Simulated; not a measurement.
# Li2CdCl4 (Imma):V_Li (site 1), thermodynamic levels from a 28-atom cell, part 2 of 2

Wanted: the transition levels of a vacancy in Li2CdCl4 (Imma), from a cell of 28 host atoms with 1 Li taken out.

Place-levels on PBEsol runs: charge-transition levels and formation energies with image-charge correction and potential alignment at the atomic sites; PAW set soft_1.

So far. Step 5 (place-levels, PBEsol, cutoff 380): Under PBEsol the gap is 3.66 eV, (+1/0) 0.00 (with band filling), (0/−1) 0.23 eV; the stage before (PBEsol) gave a gap of 3.67 eV and levels within 0.00 eV of these. Step 6 (Levels against the band edges, PBEsol, cutoff 460): Under PBEsol the gap is 3.66 eV, (+1/0) 0.00 (with band filling), (0/−1) 0.23 eV; the stage before (PBEsol) gave a gap of 3.66 eV and levels within 0.00 eV of these.

**7. Levels against the band edges, PBEsol, cutoff 520**

Input file qm1.s3/input.yaml:

```yaml
crystal:
  checkpoint: "../qm1.relax.run"
  host: checkpoint
total_charge: -1
basis:
  ecutwfc: 520
  xc_grid: 2
hamiltonian:
  xc: pbesol
  pseudopotentials: { kind: paw, paw: { folder: soft_1 }, xc_functional: pbe }
kpoints:
  mp_grid: { grid: [1, 1, 1], shift: [0.25, 0.25, 0.25] }
scf:
  occupations: { method: fermi_dirac, width: 0.01 }
  max_iter: 100
output:
  forces: true
  eigenvalues: true
  charged_corrections:
    epsilon: [3.06, 3.23, 3.17]
    static_epsilon: [7.84, 7.61, 7.09]
    defect_position: [0.5, 0.25, 0.642113]
checkpoint:
  write: "../qm1.s3.run"
  compress: false
  write_wavefunctions: false
  write_every: 100000
```

Run time: 5.5 s. Hardware: 4 threads of Arm Neoverse V2, shared host; peak memory 0.95 GiB; 20 s of CPU time.

Input file levels.s3.yaml:

```yaml
host:
  run: host.s3.run
  levels_from: { run: edges.s3.run }
states: [qm1.s3.run, q0_M1.s3.run, qp1.s3.run, qp1_M2.s3.run]
geometry_from:
  qm1.s3.run: qm1.relax.run
  q0_M1.s3.run: q0_M1.relax.run
  qp1.s3.run: qp1.relax_smeared.run
  qp1_M2.s3.run: qp1_M2.relax.run
  host.s3.run: host.relax.run
```

Run with:

```
> dft place-levels levels.s3.yaml -- --threads 4 --pin off --max-ram 15073MiB
```

Numbers of over 12 decimals in the logs are rounded to 6 here.

The program printed:

```text
[...]
(0/-1) 0.226 eV above the valence edge, 3.438 eV under the conduction edge
[...]
[... the lines on each state left out ...]
```

It took 0.18 s on 4 threads.

Under PBEsol the gap is 3.66 eV, (+1/0) 0.00 (with band filling), (0/−1) 0.23 eV; the stage before (PBEsol) gave a gap of 3.66 eV and levels within 0.00 eV of these.

**8. Placing the levels, PBEsol, cutoff 700**

qm1.s4/input.yaml, as its differences from qm1.s3/input.yaml of step 7:

```diff
@@ -5,3 +5,3 @@
 basis:
-  ecutwfc: 520
+  ecutwfc: 700
   xc_grid: 2
@@ -23,3 +23,3 @@
 checkpoint:
-  write: "../qm1.s3.run"
+  write: "../qm1.s4.run"
   compress: false
```

The job ended after 8.3 s (4 threads; peak memory 1.3 GiB).

Input file levels.s4.yaml:

```yaml
host:
  run: host.s4.run
  levels_from: { run: edges.s4.run }
states: [qm1.s4.run, q0_M1.s4.run, qp1.s4.run, qp1_M2.s4.run]
geometry_from:
  qm1.s4.run: qm1.relax.run
  q0_M1.s4.run: q0_M1.relax.run
  qp1.s4.run: qp1.relax_smeared.run
  qp1_M2.s4.run: qp1_M2.relax.run
  host.s4.run: host.relax.run
```

Run with:

```
> dft place-levels levels.s4.yaml -- --threads 4 --pin off --max-ram 15073MiB
```

The program printed:

```text
[...]
(0/-1) 0.226 eV above the valence edge, 3.438 eV under the conduction edge
[...]
[... the lines on each state left out ...]
```

It took 0.17 s on 4 threads.

Under PBEsol the gap is 3.66 eV, (+1/0) 0.00 (with band filling), (0/−1) 0.23 eV; the stage before (PBEsol) gave a gap of 3.66 eV and levels within 0.00 eV of these.

**9. Placing the levels, PBEsol, cutoff 800**

qm1.s5/input.yaml, as its differences from qm1.s4/input.yaml of step 8:

```diff
@@ -5,3 +5,3 @@
 basis:
-  ecutwfc: 700
+  ecutwfc: 800
   xc_grid: 2
@@ -23,3 +23,3 @@
 checkpoint:
-  write: "../qm1.s4.run"
+  write: "../qm1.s5.run"
   compress: false
```

Run time: 10 s. Hardware: 4 threads; peak memory 1.5 GiB.

Input file levels.s5.yaml:

```yaml
host:
  run: host.s5.run
  levels_from: { run: edges.s5.run }
states: [qm1.s5.run, q0_M1.s5.run, qp1.s5.run, qp1_M2.s5.run]
geometry_from:
  qm1.s5.run: qm1.relax.run
  q0_M1.s5.run: q0_M1.relax.run
  qp1.s5.run: qp1.relax_smeared.run
  qp1_M2.s5.run: qp1_M2.relax.run
  host.s5.run: host.relax.run
```

Run with:

```
> dft place-levels levels.s5.yaml -- --threads 4 --pin off --max-ram 15073MiB
```

The program printed:

```text
[...]
(0/-1) 0.226 eV above the valence edge, 3.438 eV under the conduction edge
[...]
[... the lines on each state left out ...]
```

Wall time 0.17 s (4 threads).

Under PBEsol the gap is 3.66 eV, (+1/0) 0.00 (with band filling), (0/−1) 0.23 eV; the stage before (PBEsol) gave a gap of 3.66 eV and levels within 0.00 eV of these.

**10. Side by side**

Levels between neighbouring charges, in eV above each run's own valence top:

```tsv
	gap (eV)	(+1/0)	(0/−1)	CPU time a state at this stage (restarts are quicker than cold starts)
PBEsol, (¼, ¼, ¼)	3.66	0.00	0.23	23 s
cutoff 300 eV	3.67	0.00	0.23	21 s
cutoff 380 eV	3.66	0.00	0.23	26 s
cutoff 460 eV	3.66	0.00	0.23	36 s
cutoff 520 eV	3.66	0.00	0.23	42 s
cutoff 700 eV	3.66	0.00	0.23	63 s
cutoff 800 eV	3.66	0.00	0.23	78 s
```

Cost of the single points in the series (mean over the states), on Arm Neoverse V2, shared host:

```tsv
setting	threads	wall time	peak memory (GiB)	SCF cycles	plane waves
cutoff 300 eV	4	5.6 s	0.79	18	6929
cutoff 380 eV	4	7 s	0.99	17	9943
cutoff 460 eV	4	9.6 s	1.2	17	13159
cutoff 520 eV	4	11 s	1.4	17	15861
cutoff 700 eV	4	16 s	2.0	17	24755
cutoff 800 eV	4	20 s	2.4	17	30305
```

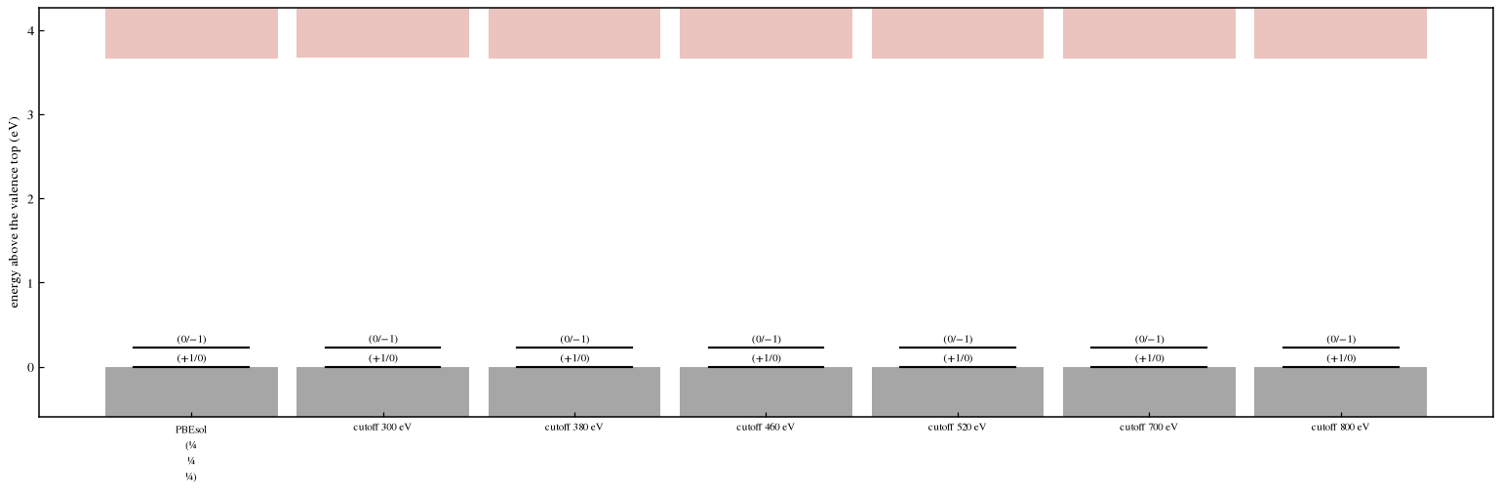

Levels between stable charges at each rung, each against its own band edges (shaded).

**11. Outcome**

```
gap of the host                                                             : 3.66 eV (PBEsol)
level (plus 1/0)                                                            : 0.00 eV above the valence top (-0.27 eV above the valence top without the band-filling term)
level (0/minus 1)                                                           : 0.23 eV above the valence top
lowest of the charges placed, just above the valence top (0.02 eV)          : 0
lowest of the charges placed, just below the conduction bottom (0.02 eV)    : −1
lowest formation energy at mid-gap of the charges run, elemental references : 3.12 eV
```

Of the charges placed (−1, 0 and +1), the lowest changes at 0.23 eV (0/−1) above the valence top, in a gap of 3.66 eV. (0/−1) lies nearer to a band edge than the share of the finite-size correction in it (0.40 eV), and that correction holds for a localised charge alone. Charges below −1 were not placed, so these runs say nothing of levels that involve them. States placed: +1 at 2 μB and 0 μB; 0 at 1 μB; −1 at 0 μB. Other spin states or structures, where not listed, weren't placed. The program finds carriers beyond a band edge of the host and adds a band-filling term at charge +1 (-0.27 eV); steps to such a charge show no bound level, and a defect level inside a band would be read the same way. Against the last setting (cutoff 800 eV) the levels differ by up to 0.00 eV at cutoff 300 eV, 0.00 eV at cutoff 380 eV, 0.00 eV at cutoff 460 eV, 0.00 eV at cutoff 520 eV, 0.00 eV at cutoff 700 eV; coarse members of the series are not the defect's levels. The program doubts the alignment of potentials for at least one state, a sign that the cell is small. Limits: one k-point off the zone centre stands for the whole zone; the images are only 7.4 Å apart; PBEsol makes the gap too small and tends to spread out bound carriers; where a gas molecule sets a chemical potential or the host's formation energy, its binding is uncorrected; spin–orbit coupling, which can matter with heavy atoms, is left out.

[Logs are printed without paths, hosts, clocks, repeated set-up lines and the standing remarks that a program may print on its own settings, such as how far it seeks lower states.]

[Hosts, paths, dates, database ids (printed as entryN), source tags and the programs' standing remarks are cut or masked in the printed files.]

[Where a table of states has a column of steps, it counts the stored structures, which are thinned; the runs took as many ionic steps or more.]

[A defect's name tells the site on which it was built; relaxed atoms can leave that site.]

[For some hosts the program warned that the k-mesh of the response run may be too coarse for force constants and the static dielectric constant; such warnings are not shown here.]
